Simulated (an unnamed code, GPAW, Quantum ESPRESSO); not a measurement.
# Simulated XPS, UPS and emission spectra of TiS2

Wanted: projected DOS of TiS2, weighted into photoemission and X-ray emission spectra, at several levels of theory.

Main program and level: unnamed code, Quantum ESPRESSO 7.5 and GPAW 26.7.0; DFT, PBEsol, plane-wave PAW, default files, scalar-relativistic, in the first sound run; inputs show where later runs differ.

## 1. Starting point

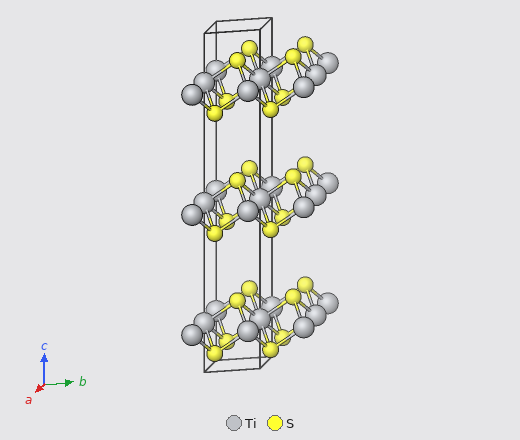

The cell as given, slightly off an axis (titanium light grey, sulfur yellow). 2×2×1 cells are drawn. Some periodic images of atoms are drawn too.

Structure file:

```cif
data_structure
_symmetry_space_group_name_H-M 'P 1'
_symmetry_Int_Tables_number 1
_cell_length_a 3.4205
_cell_length_b 3.4205
_cell_length_c 20.1829
_cell_angle_alpha 90.000
_cell_angle_beta 90.000
_cell_angle_gamma 120.000
_cell_volume 204.50
loop_
_atom_site_label
_atom_site_type_symbol
_atom_site_fract_x
_atom_site_fract_y
_atom_site_fract_z
_atom_site_occupancy
Ti1 Ti 0.00000 0.00000 0.14556 1
Ti2 Ti 0.00000 0.00000 0.85444 1
Ti3 Ti 0.00000 0.00000 0.50000 1
S4 S 0.66667 0.33333 0.42980 1
S5 S 0.66667 0.33333 0.07557 1
S6 S 0.66667 0.33333 0.78425 1
S7 S 0.33333 0.66667 0.21575 1
S8 S 0.33333 0.66667 0.92443 1
S9 S 0.33333 0.66667 0.57020 1
```

## 2. Self-consistent run, DOS and bands

First the ground state, then the DOS by atom and shell, which the cross sections turn into spectra. The DOS is taken on a denser mesh than the density.

input.yaml reads:

```yaml
crystal:
  lattice:
    - [3.4205301088, 0.0, 0.0]
    - [-1.7102650544, 2.9622659686, 0.0]
    - [0.0, 0.0, 20.182872]
  atoms:
    - { symbol: Ti, position: [0.0, 0.0, 0.145561] }
    - { symbol: Ti, position: [0.0, 0.0, 0.854439] }
    - { symbol: Ti, position: [0.0, 0.0, 0.5] }
    - { symbol: S, position: [0.6666666667, 0.3333333333, 0.429805] }
    - { symbol: S, position: [0.6666666667, 0.3333333333, 0.075568] }
    - { symbol: S, position: [0.6666666667, 0.3333333333, 0.784249] }
    - { symbol: S, position: [0.3333333333, 0.6666666667, 0.215751] }
    - { symbol: S, position: [0.3333333333, 0.6666666667, 0.924432] }
    - { symbol: S, position: [0.3333333333, 0.6666666667, 0.570195] }
kpoints:
  mp_grid: { grid: [12, 12, 2] }
  band_path:
    path:
      - [[0.0, 0.0, 0.0], [0.5, 0.0, 0.0], [0.333333, 0.333333, 0.0], [0.0, 0.0, 0.0], [0.0, 0.0, 0.5], [0.5, 0.0, 0.5], [0.333333, 0.333333, 0.5], [0.0, 0.0, 0.5]]
      - [[0.5, 0.0, 0.5], [0.5, 0.0, 0.0]]
      - [[0.333333, 0.333333, 0.5], [0.333333, 0.333333, 0.0]]
    npoints: 10
scf:
  occupations: { method: fermi_dirac, width: 0.05 }
  n_extra_bands: 22
hamiltonian:
  xc: pbesol
  pseudopotentials: { kind: paw }
output:
  forces: true
  stress: true
  dos:
    projected: true
    de: 0.05
    e_range: [-28, 12]
    nscf_kmesh: { grid: [18, 18, 4] }
  fatbands: true
```

Command:

```
$ dft run input.yaml --threads 4 --pin off --max-ram 12288MiB --backend cpu --events-out ev --progress --plain --runs-dir out
```

Numbers of over 12 decimals in the logs are rounded to 6 here.

Log:

```text
scf.n_extra_bands = 22 over 36 filled bands (N_el = 72.0): the run solves 58 bands
Engine: dft, x86_64-unknown-linux-gnu
Pseudopotentials: kind: paw
Pseudopotential: Ti, paw, valence charge 12, recommended cutoff 420 eV (normal), Ti.paw
Pseudopotential: S, paw, valence charge 6, recommended cutoff 420 eV (normal), S.paw
Functional definition: PBEsol
  exchange = pbesol_x
  correlation = pbesol_c
Crystal: 9 atoms, lattice volume = 204.503 Å³
Basis set: ecut = 420 eV, 3979 PW (Γ), exchange–correlation on 48×48×270 points (8 copies of the dense FFT grid, shifted against one another)
Bands: 58, of which v1, the nominal top of the filled ones, is band 36 counted from 1 (35 counted from 0)
Symmetry: 12 space group operations
Space group: P-3m1 (ITA 164), of the structure as read, at distance tolerance 5.9e-5 Å
k-points: 38 of 288
Non-local potential: Ti, projectors of the file, l = 0: 3, l = 1: 2, l = 2: 3, l = 3: 1
Non-local potential: S, projectors of the file, l = 0: 2, l = 1: 2, l = 2: 2
PAW form: soft (Blöchl's): semilocal exchange-correlation on the pseudo side does not see the compensation charge
PAW frozen core: Ti, regenerated for the run's functional, and the local potential with it (the file was generated under x = pbe(κ = 0.804, μ = 0.219515), c = pbe(β = 0.066725))
PAW frozen core: S, regenerated for the run's functional, and the local potential with it (the file was generated under x = pbe(κ = 0.804, μ = 0.219515), c = pbe(β = 0.066725))
PAW one-centre angular grid: Ti, 590 points (default); XC on 64 Gauss nodes
PAW one-centre angular grid: S, 110 points (default); XC on 64 Gauss nodes
Initial density: superposition of atomic densities (neutral atoms: chi_scale 0, normalization atom), corrected by the library's trained network
Initial wavefunctions: pseudopotential atomic-orbital guess
Functional: x = pbesol(κ = 0.804, μ = 0.123457), c = pbesol(β = 0.046)
SCF iter   1: F=—  HF=-12743.054819 eV  |F-HF|=—  |Δ(HF+E_count)|=         —  Δρ=4.40e-3  dr2=7.80e-2  ethr=1.77e-3  ⟨swp⟩=6.2  Hψ=9607  notcnv=0  defer=139
preconditioner: auto → LDOS  [insulator: Δε(μ)=0.340 eV  Ē_g=8.973 eV  σ=0.050 eV  W_gap=0.59  n_scr=44 (ndim 8)  ℏωp=18.0 eV  f_vac=0.147  D(μ)=1.25/eV (n_scr^D=6)  ε∞_Penn≈5.0  β→1.0]
SCF iter   2: F=—  HF=-12743.064917 eV  |F-HF|=—  |Δ(HF+E_count)|=   1.01e-2  Δρ=3.89e-3  dr2=2.22e-1  ethr=1.08e-4  ⟨swp⟩=2.4  Hψ=4027  notcnv=0  defer=428
SCF iter   3: F=—  HF=-12743.046770 eV  |F-HF|=—  |Δ(HF+E_count)|=   1.81e-2  Δρ=2.02e-3  dr2=5.67e-2  ethr=1.08e-4  ⟨swp⟩=2.2  Hψ=2895  notcnv=0  defer=428
SCF iter   4: F=—  HF=-12743.041450 eV  |F-HF|=—  |Δ(HF+E_count)|=   5.32e-3  Δρ=5.16e-4  dr2=3.50e-3  ethr=7.87e-5  ⟨swp⟩=1.9  Hψ=1975  notcnv=0  defer=428
SCF iter   5: F=—  HF=-12743.041141 eV  |F-HF|=—  |Δ(HF+E_count)|=   3.09e-4  Δρ=1.84e-4  dr2=1.57e-4  ethr=4.86e-6  ⟨swp⟩=1.9  Hψ=2128  notcnv=0  defer=428
SCF iter   6: F=—  HF=-12743.041120 eV  |F-HF|=—  |Δ(HF+E_count)|=   2.12e-5  Δρ=4.59e-5  dr2=9.96e-6  ethr=2.18e-7  ⟨swp⟩=2.0  Hψ=2361  notcnv=0  defer=428
SCF iter   7: F=—  HF=-12743.041066 eV  |F-HF|=—  |Δ(HF+E_count)|=   5.40e-5  Δρ=1.28e-5  dr2=2.63e-7  ethr=1.38e-8  ⟨swp⟩=1.8  Hψ=2415  notcnv=0  defer=428
SCF iter   8: F=-12743.041066 eV  HF=-12743.041066 eV  |F-HF|=3.83e-8  |Δ(HF+E_count)|=   1.09e-7  Δρ=4.90e-6  dr2=6.69e-8  ethr=1.39e-10  ⟨swp⟩=15.1  Hψ=11233  notcnv=0
SCF 1 converged in 8 iterations: F = -12743.041066 eV  dr2 = 6.69e-8
  greatest PAW one-centre occupation: 0.999 electrons in one spin orbital (limit 2), on the Ti atom at site 2 (counted from 0), in its partial waves of l = 0
NSCF: frozen V_eff on 93 k-points
NSCF: frozen V_eff on 138 k-points
SCF converged after 8 iterations
Free energy (F): -12743.041066 eV
Harris-Foulkes:  -12743.041066 eV  (|F-HF|=3.83e-8)
Internal energy: -12743.030760 eV  (E = F + TS)
E sigma→0 (E₀):  -12743.035913 eV
Entropy (-TS):   -0.010305 eV (-1.145 meV/atom)
Fermi energy:    5.560232 eV
--- Per-component energies (eV) ---
  E_band       = -799.580492
  E_kinetic    = 1450.541680
  E_local      = -6962.473048  (includes V_loc(G=0)·N_el)
  E_nonlocal   = 192.632187
  E_hartree    = 2971.263741
  E_xc         = -866.925354
  E_vxc        = -888.693015  (∫ρ·V_xc dr)
  E_paw        = -6567.969749  (= ΣΔE_a)
  E_vpaw       = -534.116490  (= ΣTr[D̂ρ^β])
  E_aug_tail   = 0.000378  (compensation charges beyond the density's cutoff)
  E_ewald      = -2960.890445
  E_core_change = 0.789849  (= ΣΔE_core)
  E_smearing   = -0.010305  (= −TS)
  E_closure    = -0.000000  (closes the sum)
  Σ components = -12743.041066   (vs F -12743.041066, Δ=0.00e0)
--- Forces (eV/Å), atoms counted from 1 ---
  atom   1  Ti    -0.00000000     0.00000000     0.00931938
  atom   2  Ti     0.00000000    -0.00000000    -0.00931938
  atom   3  Ti     0.00000000    -0.00000000     0.00000000
  atom   4  S      0.00000000     0.00000000     0.26633826
  atom   5  S     -0.00000000     0.00000000     0.19655924
  atom   6  S      0.00000000     0.00000000     0.24114153
  atom   7  S     -0.00000000    -0.00000000    -0.24114153
  atom   8  S     -0.00000000    -0.00000000    -0.19655924
  atom   9  S      0.00000000    -0.00000000    -0.26633826
  max |Σ_I F_I| component: 5.55e-17 eV/Å
--- Stress (GPa, compression-positive) ---
       -3.554399       0.000000       0.000000
        0.000000      -3.554399       0.000000
        0.000000       0.000000      -1.927417
  P = ⅓ Tr σ = -3.0121 GPa (-30.121 kbar)
--- Band table (eV; the first three rows and the last of 38) ---
  k-point 0: bands = [... 32 lower, 5.5995, 5.5995, 5.6216, 5.6216, 6.0010, 6.0010, 6.0110, 6.0110, ... 18 higher]
  k-point 1: bands = [... 32 lower, 5.5998, 5.5998, 5.6214, 5.6214, 6.0010, 6.0010, 6.0110, 6.0110, ... 18 higher]
  k-point 2: bands = [... 32 lower, 4.9591, 5.1629, 5.1942, 5.2204, 6.1728, 6.1857, 6.1896, 6.3904, ... 18 higher]
  k-point 37: bands = [... 32 lower, 3.2037, 3.2037, 3.2923, 3.2923, 6.6569, 6.6642, 6.6725, 7.1069, ... 18 higher]
```

Elapsed: 31 s, on 4 threads of Intel Xeon Platinum 8488C (Sapphire Rapids), shared host; peak memory 1.1 GiB.

Numbers from this step:

```yaml
free_energy: -12743.0411 eV
energy_at_zero_smearing: -12743.0359 eV
smearing_term_ts: 0.01031 eV
fermi_energy: 5.560 eV
symmetry_operations: 12
pressure: -3.012 GPa
zero_of_energy: Fermi level
share_of_occupied_states_in_no_projected_shell: 0.0096 of the occupied states in the window
dos_at_the_fermi_level: 0.268 states/eV/cell
```

Electronic bands along the path, in eV, zero at the Fermi level; # counts the bands kept:

```csv
point,#21,#22,#23,#24,#25,#26,#27,#28
Γ,0.06,0.06,0.08,0.08,0.46,0.46,0.47,0.47
M,-1.60,-1.43,-1.36,-1.31,0.05,0.09,0.18,1.50
K,-2.33,-2.33,-2.25,-2.25,1.12,1.12,1.13,1.57
Γ,0.06,0.06,0.08,0.08,0.46,0.46,0.47,0.47
A,0.06,0.06,0.08,0.08,0.46,0.46,0.47,0.47
L,-1.58,-1.43,-1.36,-1.31,0.04,0.10,0.17,1.50
H,-2.34,-2.34,-2.25,-2.25,1.12,1.12,1.13,1.57
A,0.06,0.06,0.08,0.08,0.46,0.46,0.47,0.47
jump to L,-1.58,-1.43,-1.36,-1.31,0.04,0.10,0.17,1.50
M,-1.60,-1.43,-1.36,-1.31,0.05,0.09,0.18,1.50
jump to H,-2.34,-2.34,-2.25,-2.25,1.12,1.12,1.13,1.57
K,-2.33,-2.33,-2.25,-2.25,1.12,1.12,1.13,1.57
```

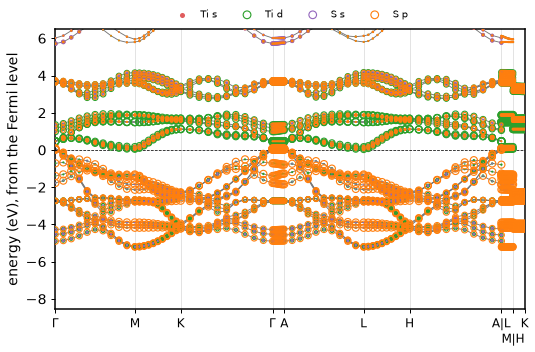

Electronic bands along the path; dots are coloured as in the legend, and their area grows with the weight.

The DOS has structure finer than the step of the table below, so its rows give means over 2 eV, whole bins alone (the curve runs from -15.0 to 7.17 eV). Peaks (eV: height): total -11.8: 29.1, -2.7: 28.0, 1.5: 24.8, 1.8: 21.5; S 3p -4.0: 11.6, -2.7: 18.0, -1.4: 8.49, 3.5: 5.10; Ti 3d -2.7: 9.16, 0.7: 10.1, 1.5: 20.5, 1.8: 17.9; S 3s -11.8: 26.3; Ti 4s -13.3: 0.772, -4.4: 0.544, -3.8: 0.405, 7.0: 1.12.

* holds the states left over by the projection beside any projected weight of its own. The DOS by E, zero at the Fermi level; means over each step; values in states/eV/cell:

```csv
E (eV),total,S 3p,Ti 3d,S 3s,Ti 4s,Ti 4p*
-14,0.475,0.00848,7.3e-4,0.287,0.178,0.00127
-12,5.52,0.0862,0.351,4.72,0.323,0.0363
-10,0,0,0,0,0,0
-8,0,0,0,0,0,0
-6,0.268,0.179,0.0489,0.00353,0.0346,0.00266
-4,6.84,4.96,1.30,0.179,0.287,0.120
-2,9.84,7.24,2.21,0.173,0.0590,0.157
0,3.93,1.36,2.43,0.0377,0.0248,0.0788
2,7.06,1.36,5.48,0.0437,0.0553,0.117
4,5.07,1.83,2.81,0.191,0.0139,0.222
6,2.07,0.0821,0.0384,0.0558,0.231,1.66
```

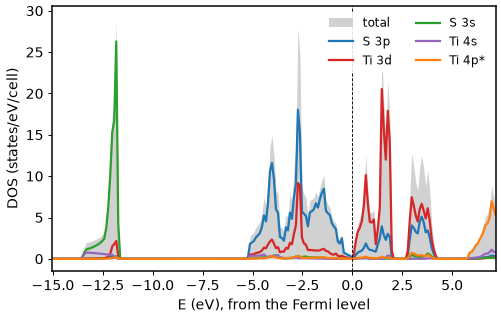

DOS against E.

This run's widths, added to any smearing of the DOS itself: Gaussian 0.15 eV, Lorentzian 0.05 eV plus 0.03 an eV of depth. Intensity against binding energy, zero at the Fermi level; values in % of the maximum within 13 eV:

```csv
binding energy (eV),21.2 eV,150 eV,600 eV,1486.7 eV,5950 eV
0,1.53,1.52,1.77,0.855,0.290
2,32.6,32.5,38.0,18.5,6.54
4,46.9,47.1,54.8,27.3,10.5
6,0.722,0.802,0.997,0.590,0.352
8,0.171,0.342,0.615,0.521,0.466
10,0.0795,0.758,1.77,1.73,1.71
12,-,39.2,96.0,96.0,96.1
14,-,1.09,2.82,2.85,2.89
```

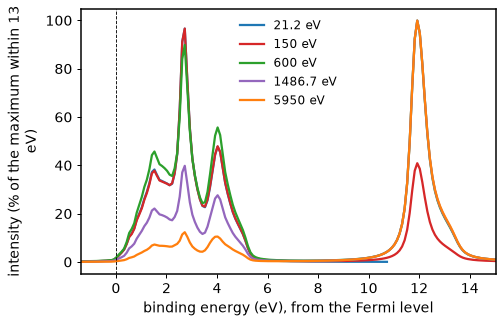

Intensity against binding energy.

Maxima picked by a test of local sharpness, so broad peaks and shoulders can be missing; peaks within 0.45 eV of a curve's cut are left out. Valence peaks, by row:

```csv
photon energy (eV),binding energy (eV),height (% of the maximum within 13 eV),main shell,its share (%)
21.2,4.05,47.92,S 3p,68.31
21.2,2.7,100,Ti 3d,52.09
21.2,1.5,38.6,S 3p,75.6
150,11.95,40.9,S 3s,81.5
150,4.05,48.02,S 3p,65.19
150,2.7,100,Ti 3d,53.19
150,1.5,38.08,S 3p,73.29
600,11.95,100,S 3s,95.54
600,4.05,55.7,S 3p,80.78
600,2.7,92.44,S 3p,71.14
600,1.5,46.07,S 3p,87.07
1487,11.95,100,S 3s,98.17
1487,4,27.67,S 3p,78.89
1487,2.7,40.83,S 3p,78.41
1487,1.5,22.27,S 3p,87.7
5950,11.95,100,S 3s,98.92
5950,4,10.63,S 3p,57.3
5950,2.7,12.54,S 3p,71.21
5950,1.5,7.234,S 3p,75.31
```

The intensity has structure finer than the step of the table below, so its rows give means over 1 eV, whole bins alone (the curve runs from -15.0 to 1.38 eV). Peaks (eV: height): Ti L-alpha -11.9: 14.6, -2.7: 99.9; S K-beta -2.6: 100.0; S K-beta, E along x -2.6: 99.9; S K-beta, E along y -2.6: 99.9; S K-beta, E along z -2.6: 100.

Shapes are the site's partial DOS without matrix elements, which overweights lines from ligand s bands. The intensity by emission energy less the core level's binding energy, zero at the Fermi level; means over each step; values in % of the unpolarised maximum:

```csv
emission energy less the core level's binding energy (eV),Ti L-alpha,S K-beta,"S K-beta, E along x","S K-beta, E along y","S K-beta, E along z","S L2,3"
-14,0.726,0.590,0.539,0.539,0.694,6.13
-13,3.61,1.19,1.05,1.05,1.46,32.5
-12,12.5,1.64,1.46,1.46,2.01,85.4
-11,4.32,1.11,1.04,1.04,1.26,22.5
-10,0.924,1.04,1.05,1.05,1.04,3.01
-9,0.625,1.36,1.39,1.39,1.30,1.20
-8,0.697,2.03,2.10,2.10,1.88,0.670
-7,1.08,3.56,3.76,3.76,3.15,0.443
-6,3.15,9.29,10.3,10.3,7.27,0.390
-5,19.2,36.8,40.8,40.8,28.9,1.39
-4,44.9,75.5,78.4,78.4,69.7,3.52
-3,82.2,91.9,91.1,91.1,93.5,2.92
-2,56.7,90.7,87.1,87.1,98.0,2.86
-1,22.6,59.7,53.0,53.0,73.3,1.07
0,5.60,18.0,16.2,16.2,21.4,0.177
```

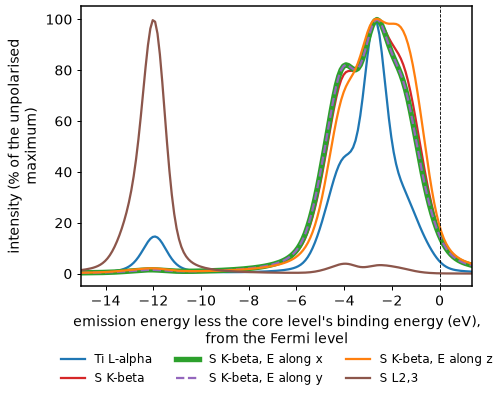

Intensity against emission energy less the core level's binding energy.

Window up to 7.2 eV. Shell moments, by row:

```csv
element,shell,occupied states an atom,centre of occupied part (eV),rms width of occupied part (eV),centre up to the window's top (eV),rms width up to the window's top (eV)
Ti,4s,0.589,-8.952,4.405,-4.075,7.898
Ti,4p*,0.2213,-3.862,3.131,5.14,3.549
Ti,3d,2.702,-3.674,2.733,0.4184,3.065
S,3s,1.791,-11.51,2.31,-10.61,4.264
S,3p,4.45,-2.821,1.428,-1.61,2.673
```

Shapes are the site's partial DOS without matrix elements, which overweights lines from ligand s bands. Emission peaks, by row:

```csv
line,energy (eV),height (%)
Ti L-alpha,-11.95,14.65
Ti L-alpha,-2.7,100
S K-beta,-2.65,100
"S K-beta, E along x",-3.9,82.09
"S K-beta, E along x",-2.65,99.89
"S K-beta, E along y",-3.9,82.09
"S K-beta, E along y",-2.65,99.89
"S K-beta, E along z",-2.65,100.2
"S L2,3",-12,100
```

The spectra weight each projected shell by its atomic cross section (Dirac–Hartree–Slater) and angular factor, for unpolarised light with the analyser at 60° from the beam. Broadening, on top of any smearing of the DOS itself: a Gaussian of 0.15 eV and a Lorentzian of 0.05 eV plus 0.03 times the binding energy (full widths), Fermi edge at 77 K. Curves are cut 10 eV under the photon energy, above any shell that the free atom's threshold puts out of reach, or at the lower edge of the window: 10.8 eV at 21.2 eV, 15.1 eV at 150 eV, 15.1 eV at 600 eV, 15.1 eV at 1486.7 eV and 15.1 eV at 5950 eV. A star in tables and legends marks shells that hold the states left over by the projection (1.0 % of the filled ones), a stand-in for orbitals that the files don't project on. Dipole terms alone, which is rough above 3 keV; no background, satellites or final-state effects.

How the area divides among the shells (%):

```csv
shell,21.2 eV,150 eV,600 eV,1486.7 eV,5950 eV
Ti 4s,0.1,0.6,1.3,2.2,4.0
Ti 3d,37.3,33.0,10.6,3.8,0.5
S 3s,0.0,18.5,38.2,58.1,81.5
S 3p,62.5,47.8,49.6,35.7,13.9
```

At this lattice the functional leaves a pressure of -3.0 GPa, which narrows the bands against the functional's own equilibrium. At the Fermi level the DOS is 0.27 states/eV a cell, a small value.

[end of part 1 of 8]

[Logs are printed without paths, hosts, clocks, repeated set-up lines and the standing remarks that a program may print on its own settings, such as how far it seeks lower states.]

[Hosts, paths, dates, database ids (printed as entryN), source tags and the programs' standing remarks are cut or masked in the printed files.]

[Maps of the electrostatic potential energy from the unnamed code leave out the sawtooth potential of an applied field or a dipole correction, so their vacuum need not be flat; work functions include it.]

[Peak lists hold at most the 14 tallest peaks of each spectrum; further lines can be left out.]
